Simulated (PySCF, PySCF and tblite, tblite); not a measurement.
# (CF3)2CHOH (HFIP) (C3H2F6O): conformers and averaged spectra, part 2 of 2

PySCF and tblite. Atoms count from 0. Earlier steps stand in the parts before.

## 10. Couplings, conformer 2: B3LYP/pcJ-1+pcSseg-1

Job settings and geometry (Å):

```
{"job": {"xc": "B3LYP", "basis": {"default": "pcSseg-1", "H": "pcJ-1", "F": "pcJ-1"}, "nuclei": ["H", "F", "P", "Si", "B"], "kind": "j"}, "charge": 0, "multiplicity": 1}
O      0.129360     0.908633    -1.368027
C      0.007395     0.470203    -0.061131
C     -0.891342    -0.764235    -0.087500
F     -2.115926    -0.415142    -0.469353
F     -0.442020    -1.686119    -0.925809
F     -0.974161    -1.303719     1.128491
C      1.383934     0.207724     0.553576
F      2.016556    -0.806669    -0.017406
F      2.129695     1.309604     0.371411
F      1.305231    -0.019154     1.858949
H      0.658433     1.714093    -1.372613
H     -0.491320     1.199592     0.606607
```

The log of the run:

```text
coarse grid: 12104 points
cycle   1  E = -789.3798262465  dE =  1.882e+00  |g| = 1.410e+00  |ddm| = 2.942e+00
cycle   2  E = -788.8720025457  dE =  5.078e-01  |g| = 2.336e+00  |ddm| = 1.957e+00
cycle   3  E = -789.6949863039  dE = -8.230e-01  |g| = 9.538e-02  |ddm| = 1.310e+00
cycle   4  E = -789.6958937771  dE = -9.075e-04  |g| = 7.045e-02  |ddm| = 1.067e-01
cycle   5  E = -789.6967689902  dE = -8.752e-04  |g| = 1.375e-02  |ddm| = 4.503e-02
cycle   6  E = -789.6967918470  dE = -2.286e-05  |g| = 4.694e-03  |ddm| = 9.573e-03
cycle   7  E = -789.6967956787  dE = -3.832e-06  |g| = 4.638e-04  |ddm| = 3.440e-03
final grid: 125200 points
cycle   8  E = -789.7954306785  dE = -2.417e-04  |g| = 7.315e-03  |ddm| = 2.126e-02
cycle   9  E = -789.7954217559  dE =  8.923e-06  |g| = 1.062e-02  |ddm| = 8.861e-03
cycle  10  E = -789.7954377975  dE = -1.604e-05  |g| = 4.222e-04  |ddm| = 5.324e-03
cycle  11  E = -789.7954378135  dE = -1.601e-08  |g| = 2.843e-04  |ddm| = 4.354e-04
cycle  12  E = -789.7954378280  dE = -1.447e-08  |g| = 5.691e-05  |ddm| = 2.187e-04
cycle  13  E = -789.7954378285  dE = -4.725e-10  |g| = 1.353e-05  |ddm| = 3.574e-05
converged SCF energy = -789.7954378285

Indirect spin-spin couplings (Hz)
  i      j    bonds     total        FC       PSO       DSO        SD
  3 F    4 F    2     49.800    39.113   -37.126    -0.135    47.949
  3 F    5 F    2     77.190    35.727   -11.157    -0.147    52.766
  3 F    7 F    4      2.421     3.640     0.175    -1.148    -0.247
  3 F    8 F    4     11.231     7.336     0.010    -1.109     4.995
  3 F    9 F    4      1.296     2.683    -0.269    -0.933    -0.186
  3 F   10 H    4     -1.163    -0.771     1.517    -1.764    -0.145
  3 F   11 H    3      3.432     3.101     0.103     0.816    -0.587
  4 F    5 F    2     56.042    30.206   -23.657    -0.026    49.519
  4 F    7 F    4     20.441    21.564    -3.798     1.307     1.368
  4 F    8 F    4      2.186     4.299    -0.718    -0.990    -0.406
  4 F    9 F    4      3.059    -0.382     3.360    -0.559     0.641
  4 F   10 H    4     -1.145    -0.778     1.746    -1.939    -0.175
  4 F   11 H    3     13.885    14.070     1.535    -1.834     0.114
  5 F    7 F    4      1.043    -0.468     2.888     0.190    -1.567
  5 F    8 F    4      1.205     1.406     1.091    -1.083    -0.209
  5 F    9 F    4     27.964    33.888    -9.746     1.311     2.511
  5 F   10 H    4      5.015     5.229     1.592    -1.959     0.153
  5 F   11 H    3     -1.256    -1.536     0.136     0.684    -0.540
  7 F    8 F    2     64.918    40.695   -26.999    -0.064    51.286
  7 F    9 F    2     43.360    29.687   -33.341    -0.067    47.082
  7 F   10 H    4      0.256     0.193     0.834    -0.532    -0.239
  7 F   11 H    3     19.656    19.941     1.467    -1.797     0.046
  8 F    9 F    2     81.601    40.926   -10.891    -0.127    51.692
  8 F   10 H    4     -2.476    -2.104    -2.370     2.476    -0.477
  8 F   11 H    3      0.425    -0.322     0.759     0.421    -0.433
  9 F   10 H    4     -1.384    -0.301     0.515    -1.335    -0.263
  9 F   11 H    3      0.123     0.069    -0.293     1.038    -0.690
 10 H   11 H    3      1.934     1.985    -0.003    -0.048         -
```

Wall time 64 s (1 thread of Intel Xeon 6975P-C, shared host); peak memory 1.1 GiB.

In short: HOMO -9.12 eV, LUMO 0.36 eV; dipole 2.50 D.

## 11. Boltzmann average: properties at PBE0/pcSseg-1 in chloroform

Job settings and geometry (Å):

```
{"job": {"study": "conf", "smiles": "OC(C(F)(F)F)C(F)(F)F", "search": {"seed": 3760, "n_embed": 90, "ff_keep": 14, "window": 3.0, "nmax": 8, "temps": [200, 250, 298.15, 350, 400], "t_ref": 298.15, "order": 0.0005, "geom": true}, "level": {"nmr": {"xc": "PBE0", "basis": "pcSseg-1", "solvent": "chloroform"}, "sp": {"xc": "PBE0", "basis": "def2-SVPD", "solvent": "chloroform"}, "j": {"xc": "B3LYP", "basis": {"default": "pcSseg-1", "H": "pcJ-1", "F": "pcJ-1"}, "nuclei": ["H", "F", "P", "Si", "B"], "top": 4}}, "kind": "conf"}, "charge": 0, "multiplicity": 1}
O      1.165339     1.047686    -0.571392
C      0.203865     0.465009     0.235774
C     -1.155213     0.467204    -0.470048
F     -2.111319    -0.083062     0.269647
F     -1.511692     1.715116    -0.749324
F     -1.078475    -0.203134    -1.624896
C      0.664436    -0.926197     0.679594
F      0.916194    -1.688124    -0.391128
F      1.790152    -0.821445     1.376152
F     -0.234877    -1.547777     1.432207
H      1.262320     0.501240    -1.362873
H      0.096162     1.076793     1.144496
```

The log of the run:

```text
conformer  sym    E(xTB)   E(DFT)   G(298.15 K)  weight  dipole/D
    1     Cs      0.000    0.000    0.000   0.6350    0.548
    2     C1      1.453    0.488    0.328   0.3650    2.971

mean shielding (ppm) by class
class atoms           200 K      250 K   298.15 K      350 K      400 K
  0 O  0            313.922     313.99    314.037    314.074    314.102
  1 C  1            112.947    112.879    112.832    112.795    112.768
  2 C  2,6           56.889     56.906     56.918     56.928     56.935
  3 F  3,4,5        267.592    267.555    267.529    267.508    267.494
  4 H  10            29.188     29.186     29.184     29.183     29.182
  5 H  11            27.086     27.078     27.072     27.067     27.064
```

Wall time 3.3 min (1 thread of Intel Xeon 6975P-C, shared host). This counts the runs that the step sums up.

The search (ETKDG and KDG, MMFF94s, GFN2-xTB) embedded 90 structures, kept 2 distinct ones after the force field and 2 after xTB; 2 were carried on (window 3.0 kcal/mol at the search's own energies). Energies: PBE0/def2-SVPD in chloroform with D3(BJ).

The conformers at 298 K:

```csv
no.,group,mirror pair,ΔE xTB,ΔE DFT,ΔG,weight (%),μ (D),H10–O0–C1–C2 (°),"A, B, C (GHz)"
1,Cs,no,0.00,0.00,0.00,63.5,0.55,-64,"2.13, 1.06, 0.94"
2,C1,yes,1.45,0.49,0.33,36.5,2.97,177,"2.13, 1.07, 0.94"
```

Energies in kcal/mol. ΔG holds xTB vibrations and rotation, symmetry numbers and mirror pairs.

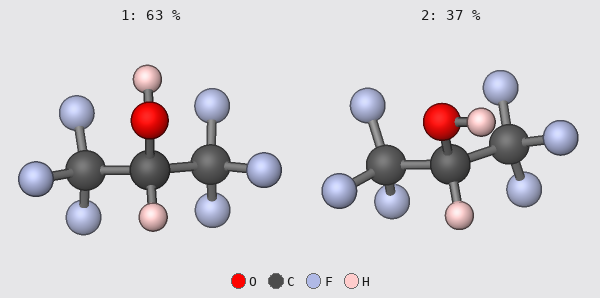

The conformers with their weights.

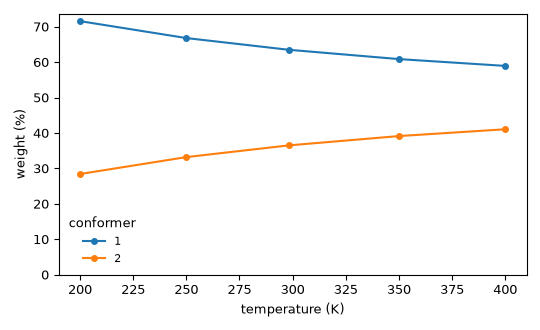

Weights against temperature.

How the weights hang on the way they are made:

```csv
scheme,1,2,mean μ (D)
DFT free energy,64,36,1.43
"DFT energy, symmetry counted",53,47,1.68
DFT energy alone,69,31,1.29
"xTB energy, symmetry counted",85,15,0.90
xTB free energy,90,10,0.79
lowest conformer only,100,0,0.55
equal weights,50,50,1.76
conformers found from three starts alone,0,100,2.97
```

Shifts against references run at the same level ($^{1}$H TMS 31.25, $^{17}$O H2O 341.0, $^{19}$F CFCl3 179.6, $^{13}$C TMS 185.2 ppm of shielding), by class of atoms, at 298 K:

```csv
atoms,environment,no. 1,no. 2,average,measured
"C2, C6",CF3 carbon,128.4,128.0,128.2,–
C1,sp3 CH bonded to O,71.8,73.2,72.3,–
H11,hydrogen on an sp3 CH bonded to O,4.11,4.29,4.18,–
H10,hydrogen on an alcohol oxygen,2.04,2.10,2.06,–
O0,alcohol oxygen,27.5,26.0,26.9,–
"F3, F4, F5 and 3 more",fluorine of a CF3 group,-88.2,-87.4,-87.9,-75.1
```

Measured: G. Saielli, R. Bini, A. Bagno, Computational 19F NMR. 2. Organic compounds, RSC Adv. 2014, ESI (exp. from Berger-Braun-Kalinowski 1994 and Everett 1995).

Couplings (Hz, B3LYP/pcJ-1+pcSseg-1; one pair named for each class), from conformers that hold 100 % of the weight:

```csv
pair,bonds,no. 1,no. 2,average
F3–F4,2,63.0,62.1,62.7
H10–H11,3,17.6,1.9,11.9
F3–H11,3,5.5,6.0,5.7
F3–F7,4,9.4,7.9,8.8
F3–H10,4,-0.8,-0.1,-0.6
```

Effective distances for nuclear Overhauser effects, ⟨r⁻⁶⟩^(−1/6) over all pairs of two classes (Å): H10···H11 2.57.

## 12. Shieldings, conformer 1: PBE0/pcSseg-1 in dimethylsulfoxide

Job settings and geometry (Å):

```
{"job": {"xc": "PBE0", "basis": "pcSseg-1", "solvent": "dimethylsulfoxide", "kind": "nmr", "pop": false}, "charge": 0, "multiplicity": 1}
O      1.165339     1.047686    -0.571392
C      0.203865     0.465009     0.235774
C     -1.155213     0.467204    -0.470048
F     -2.111319    -0.083062     0.269647
F     -1.511692     1.715116    -0.749324
F     -1.078475    -0.203134    -1.624896
C      0.664436    -0.926197     0.679594
F      0.916194    -1.688124    -0.391128
F      1.790152    -0.821445     1.376152
F     -0.234877    -1.547777     1.432207
H      1.262320     0.501240    -1.362873
H      0.096162     1.076793     1.144496
```

The log of the run:

```text
coarse grid: 12104 points
cycle   1  E = -788.6041628429  dE =  1.912e+00  |g| = 1.315e+00  |ddm| = 3.045e+00
cycle   2  E = -788.2667122054  dE =  3.375e-01  |g| = 2.006e+00  |ddm| = 1.700e+00
cycle   3  E = -788.8885558694  dE = -6.218e-01  |g| = 7.223e-02  |ddm| = 1.095e+00
cycle   4  E = -788.8891145329  dE = -5.587e-04  |g| = 4.889e-02  |ddm| = 7.083e-02
cycle   5  E = -788.8895434214  dE = -4.289e-04  |g| = 9.018e-03  |ddm| = 3.172e-02
cycle   6  E = -788.8895533659  dE = -9.945e-06  |g| = 3.172e-03  |ddm| = 5.965e-03
cycle   7  E = -788.8895550401  dE = -1.674e-06  |g| = 3.299e-04  |ddm| = 2.201e-03
final grid: 125200 points
cycle   8  E = -788.9975050973  dE = -6.577e-05  |g| = 8.991e-03  |ddm| = 2.598e-02
cycle   9  E = -788.9974910259  dE =  1.407e-05  |g| = 1.312e-02  |ddm| = 1.225e-02
cycle  10  E = -788.9975190494  dE = -2.802e-05  |g| = 3.912e-04  |ddm| = 7.004e-03
cycle  11  E = -788.9975190706  dE = -2.128e-08  |g| = 2.223e-04  |ddm| = 4.323e-04
cycle  12  E = -788.9975190793  dE = -8.638e-09  |g| = 6.152e-05  |ddm| = 1.692e-04
cycle  13  E = -788.9975190798  dE = -5.155e-10  |g| = 1.602e-05  |ddm| = 4.157e-05
converged SCF energy = -788.9975190798

GIAO shielding tensors (ppm)
atom      isotropic    diamagn.    paramagn.     s11        s22        s33       span
  0 O      315.179     388.799     -73.620    302.645    304.138    338.753     36.108
  1 C      113.490     247.808    -134.317     99.617    113.247    127.607     27.990
  2 C       56.691     241.979    -185.288     52.686     56.960     60.429      7.742
  3 F      267.356     473.013    -205.658    190.797    278.098    333.172    142.375
  4 F      262.804     471.004    -208.200    184.934    257.816    345.662    160.729
  5 F      274.518     474.392    -199.874    193.720    282.246    347.588    153.868
  6 C       56.680     241.963    -185.283     52.656     57.005     60.378      7.722
  7 F      274.389     474.381    -199.992    193.153    281.995    348.019    154.866
  8 F      262.355     471.045    -208.690    184.636    256.565    345.864    161.228
  9 F      268.229     473.003    -204.774    192.149    279.504    333.036    140.887
 10 H       28.962      31.267      -2.306     21.170     25.640     40.074     18.904
 11 H       26.988      28.091      -1.103     25.333     25.444     30.187      4.853
```

Run time: 19 s. Hardware: 1 thread of Intel Xeon 6975P-C, shared host; peak memory 1 GiB.

This run: HOMO -9.24 eV, LUMO 1.58 eV; dipole 0.52 D.

## 13. Single-point energy, conformer 1: wB97X/def2-SVP in dimethylsulfoxide

The job, as its differences from that of step 12:

```diff
@@ -1,2 +1,2 @@
-{"job": {"xc": "PBE0", "basis": "pcSseg-1", "solvent": "dimethylsulfoxide", "kind": "nmr", "pop": false}, "charge": 0, "multiplicity": 1}
+{"job": {"xc": "wB97X", "basis": "def2-SVP", "solvent": "dimethylsulfoxide", "kind": "sp"}, "charge": 0, "multiplicity": 1}
 O      1.165339     1.047686    -0.571392
```

The log of the run:

```text
coarse grid: 12104 points
cycle   1  E = -788.5435723308  dE =  2.071e+00  |g| = 1.454e+00  |ddm| = 3.629e+00
cycle   2  E = -788.5416637409  dE =  1.909e-03  |g| = 1.567e+00  |ddm| = 2.108e+00
cycle   3  E = -788.9331281399  dE = -3.915e-01  |g| = 7.323e-02  |ddm| = 1.068e+00
cycle   4  E = -788.9341198308  dE = -9.917e-04  |g| = 2.336e-02  |ddm| = 7.544e-02
cycle   5  E = -788.9342479944  dE = -1.282e-04  |g| = 7.370e-03  |ddm| = 3.111e-02
cycle   6  E = -788.9342585511  dE = -1.056e-05  |g| = 2.592e-03  |ddm| = 8.494e-03
cycle   7  E = -788.9342598999  dE = -1.349e-06  |g| = 5.579e-04  |ddm| = 3.021e-03
final grid: 125200 points
cycle   8  E = -789.0567081191  dE = -1.158e-04  |g| = 1.122e-02  |ddm| = 3.863e-02
cycle   9  E = -789.0567136794  dE = -5.560e-06  |g| = 1.012e-02  |ddm| = 1.515e-02
cycle  10  E = -789.0567286499  dE = -1.497e-05  |g| = 7.775e-04  |ddm| = 6.340e-03
cycle  11  E = -789.0567287774  dE = -1.275e-07  |g| = 2.491e-04  |ddm| = 8.777e-04
cycle  12  E = -789.0567287918  dE = -1.448e-08  |g| = 5.829e-05  |ddm| = 3.319e-04
cycle  13  E = -789.0567287926  dE = -8.083e-10  |g| = 2.421e-05  |ddm| = 6.998e-05
converged SCF energy = -789.0567287926
```

Run time: 8.1 s. Hardware: 1 thread of Intel Xeon 6975P-C, shared host; peak memory 0.87 GiB.

Key values: HOMO -11.53 eV, LUMO 4.37 eV; dipole 0.52 D.

## 14. Shieldings, conformer 2: PBE0/pcSseg-1 in dimethylsulfoxide

Job settings and geometry (Å):

```
{"job": {"xc": "PBE0", "basis": "pcSseg-1", "solvent": "dimethylsulfoxide", "kind": "nmr", "pop": false}, "charge": 0, "multiplicity": 1}
O      0.129360     0.908633    -1.368027
C      0.007395     0.470203    -0.061131
C     -0.891342    -0.764235    -0.087500
F     -2.115926    -0.415142    -0.469353
F     -0.442020    -1.686119    -0.925809
F     -0.974161    -1.303719     1.128491
C      1.383934     0.207724     0.553576
F      2.016556    -0.806669    -0.017406
F      2.129695     1.309604     0.371411
F      1.305231    -0.019154     1.858949
H      0.658433     1.714093    -1.372613
H     -0.491320     1.199592     0.606607
```

The log of the run:

```text
coarse grid: 12104 points
cycle   1  E = -788.6078952148  dE =  1.920e+00  |g| = 1.308e+00  |ddm| = 3.047e+00
cycle   2  E = -788.2893931731  dE =  3.185e-01  |g| = 1.973e+00  |ddm| = 1.641e+00
cycle   3  E = -788.8888248890  dE = -5.994e-01  |g| = 7.092e-02  |ddm| = 1.048e+00
cycle   4  E = -788.8894164039  dE = -5.915e-04  |g| = 4.443e-02  |ddm| = 6.982e-02
cycle   5  E = -788.8897859164  dE = -3.695e-04  |g| = 8.314e-03  |ddm| = 3.025e-02
cycle   6  E = -788.8897946946  dE = -8.778e-06  |g| = 2.930e-03  |ddm| = 5.133e-03
final grid: 125200 points
cycle   7  E = -788.9961193403  dE = -6.050e-05  |g| = 9.480e-03  |ddm| = 2.493e-02
cycle   8  E = -788.9961040803  dE =  1.526e-05  |g| = 1.375e-02  |ddm| = 1.302e-02
cycle   9  E = -788.9961343153  dE = -3.023e-05  |g| = 4.035e-04  |ddm| = 7.468e-03
cycle  10  E = -788.9961343389  dE = -2.359e-08  |g| = 1.708e-04  |ddm| = 4.040e-04
cycle  11  E = -788.9961343436  dE = -4.690e-09  |g| = 4.434e-05  |ddm| = 1.270e-04
cycle  12  E = -788.9961343438  dE = -2.519e-10  |g| = 1.388e-05  |ddm| = 2.799e-05
converged SCF energy = -788.9961343438

GIAO shielding tensors (ppm)
atom      isotropic    diamagn.    paramagn.     s11        s22        s33       span
  0 O      317.087     388.000     -70.913    279.977    309.422    361.860     81.883
  1 C      112.043     246.331    -134.288    100.424    109.394    126.311     25.887
  2 C       57.405     240.125    -182.720     52.496     57.561     62.157      9.661
  3 F      260.234     471.416    -211.182    181.013    254.873    344.816    163.803
  4 F      274.781     472.675    -197.894    197.943    284.937    341.461    143.519
  5 F      264.881     473.248    -208.366    187.204    269.664    337.776    150.572
  6 C       56.622     242.942    -186.320     52.667     56.499     60.701      8.034
  7 F      277.237     473.098    -195.861    202.830    285.700    343.181    140.351
  8 F      264.149     471.884    -207.735    178.798    262.307    351.343    172.545
  9 F      264.724     472.792    -208.068    187.348    273.476    333.348    145.999
 10 H       28.862      30.035      -1.172     18.488     25.736     42.363     23.875
 11 H       26.778      28.824      -2.046     24.814     25.653     29.866      5.053
```

Run time: 17 s. Hardware: 1 thread of Intel Xeon 6975P-C, shared host; peak memory 1.4 GiB.

In short: HOMO -9.08 eV, LUMO 1.43 eV; dipole 3.08 D.

## 15. Single-point energy, conformer 2: wB97X/def2-SVP in dimethylsulfoxide

The job, as its differences from that of step 14:

```diff
@@ -1,2 +1,2 @@
-{"job": {"xc": "PBE0", "basis": "pcSseg-1", "solvent": "dimethylsulfoxide", "kind": "nmr", "pop": false}, "charge": 0, "multiplicity": 1}
+{"job": {"xc": "wB97X", "basis": "def2-SVP", "solvent": "dimethylsulfoxide", "kind": "sp"}, "charge": 0, "multiplicity": 1}
 O      0.129360     0.908633    -1.368027
```

The log of the run:

```text
coarse grid: 12104 points
cycle   1  E = -788.5485281890  dE =  2.079e+00  |g| = 1.445e+00  |ddm| = 3.628e+00
cycle   2  E = -788.5547584727  dE = -6.230e-03  |g| = 1.542e+00  |ddm| = 2.048e+00
cycle   3  E = -788.9334810896  dE = -3.787e-01  |g| = 7.337e-02  |ddm| = 1.034e+00
cycle   4  E = -788.9344701914  dE = -9.891e-04  |g| = 2.250e-02  |ddm| = 7.402e-02
cycle   5  E = -788.9345913191  dE = -1.211e-04  |g| = 6.967e-03  |ddm| = 3.040e-02
cycle   6  E = -788.9346008631  dE = -9.544e-06  |g| = 2.429e-03  |ddm| = 7.927e-03
final grid: 125200 points
cycle   7  E = -789.0559284282  dE = -1.084e-04  |g| = 1.071e-02  |ddm| = 3.767e-02
cycle   8  E = -789.0559331160  dE = -4.688e-06  |g| = 9.789e-03  |ddm| = 1.467e-02
cycle   9  E = -789.0559470968  dE = -1.398e-05  |g| = 7.357e-04  |ddm| = 6.217e-03
cycle  10  E = -789.0559472100  dE = -1.132e-07  |g| = 2.459e-04  |ddm| = 8.783e-04
cycle  11  E = -789.0559472235  dE = -1.346e-08  |g| = 6.440e-05  |ddm| = 3.209e-04
cycle  12  E = -789.0559472244  dE = -8.829e-10  |g| = 2.251e-05  |ddm| = 7.206e-05
converged SCF energy = -789.0559472244
```

It took 7.5 s on 1 thread of Intel Xeon 6975P-C, shared host; peak memory 0.87 GiB.

In short: HOMO -11.40 eV, LUMO 4.17 eV; dipole 3.04 D.

## 16. Boltzmann average: properties at PBE0/pcSseg-1 in dimethylsulfoxide

Job settings and geometry (Å):

```
{"job": {"study": "conf", "smiles": "OC(C(F)(F)F)C(F)(F)F", "search": {"seed": 3760, "n_embed": 90, "ff_keep": 14, "window": 3.0, "nmax": 8, "temps": [200, 250, 298.15, 350, 400], "t_ref": 298.15, "order": 0.0005, "geom": true}, "level": {"nmr": {"xc": "PBE0", "basis": "pcSseg-1", "solvent": "dimethylsulfoxide"}, "sp": {"xc": "wB97X", "basis": "def2-SVP", "solvent": "dimethylsulfoxide"}, "change": "PBE0/pcSseg-1; solvent dimethylsulfoxide; energies wB97X/def2-SVP", "top": 4}, "kind": "conf"}, "charge": 0, "multiplicity": 1}
O      1.165339     1.047686    -0.571392
C      0.203865     0.465009     0.235774
C     -1.155213     0.467204    -0.470048
F     -2.111319    -0.083062     0.269647
F     -1.511692     1.715116    -0.749324
F     -1.078475    -0.203134    -1.624896
C      0.664436    -0.926197     0.679594
F      0.916194    -1.688124    -0.391128
F      1.790152    -0.821445     1.376152
F     -0.234877    -1.547777     1.432207
H      1.262320     0.501240    -1.362873
H      0.096162     1.076793     1.144496
```

The log of the run:

```text
conformer  sym    E(xTB)   E(DFT)   G(298.15 K)  weight  dipole/D
    1     Cs      0.000    0.000    0.000   0.6360    0.522
    2     C1      1.453    0.490    0.331   0.3640    3.036

mean shielding (ppm) by class
class atoms           200 K      250 K   298.15 K      350 K      400 K
  0 O  0            315.718     315.81    315.873    315.924     315.96
  1 C  1            113.081    113.012    112.964    112.925    112.897
  2 C  2,6           56.778     56.794     56.805     56.814      56.82
  3 F  3,4,5        268.103    268.074    268.054    268.038    268.026
  4 H  10            28.933     28.929     28.925     28.923     28.921
  5 H  11            26.929     26.918     26.911     26.906     26.902
```

It took 52 s on 1 thread of Intel Xeon 6975P-C, shared host. This counts the runs that the step sums up.

Against the first level, at 298 K (shifts, ppm; largest changes first):

```csv
atoms,PBE0/pcSseg-1 in chloroform,PBE0/pcSseg-1 in dimethylsulfoxide,change
"C2, C6",128.2,128.7,+0.4
"F3, F4, F5 and 3 more",-87.9,-87.5,+0.4
O0,26.9,27.2,+0.3
H10,2.06,2.31,+0.25
C1,72.3,72.5,+0.2
H11,4.18,4.33,+0.15
```

Weights: from PBE0/def2-SVPD in chloroform energies 1: 63 %, 2: 37 %; from wB97X/def2-SVP in dimethylsulfoxide energies 1: 64 %, 2: 36 % (with a dispersion term where the level has one and the same thermal terms, so they don't follow from the SCF energies alone). Times: 3.3 min and 52 s.

## 17. What came out

This closing draws on all 2 parts.

```
                                              quantity                                                value
                                            conformers  2; the first in weight is no. 1 (Cs), 63 % at 298 K
                               root-mean-square dipole                                               1.85 D
averaged $^{13}$C shifts (PBE0/pcSseg-1 in chloroform)                                      128.2, 72.3 ppm
 averaged $^{1}$H shifts (PBE0/pcSseg-1 in chloroform)                                       4.18, 2.06 ppm
averaged $^{19}$F shifts (PBE0/pcSseg-1 in chloroform)                                            -87.9 ppm
```

At 298 K conformer 1 holds 63 % of the ensemble (72 % at 200 K, 59 % at 400 K). Among conformers over 5 %, H11 differs by 0.18 ppm, while the average moves by 0.02 ppm from 200 to 400 K. Against 1 measured $^{19}$F shift the average misses by 12.8 ppm, the leading conformer alone by 13.1 ppm. Vibration is missing from the shifts, so part of that gap is not the functional's. Among vicinal couplings, H10–H11 differs most between the conformers listed (17.6 for no. 1, 1.9 for no. 2; average 11.9 Hz). Protons on O, N, S or Se exchange and bind to solvent, so their values hold for the lone molecule only. Between PBE0/pcSseg-1 in chloroform and PBE0/pcSseg-1 in dimethylsulfoxide, C2 changes most, by 0.4 ppm; the energies behind both averages, dispersion terms included where typed, rank the same conformer first.
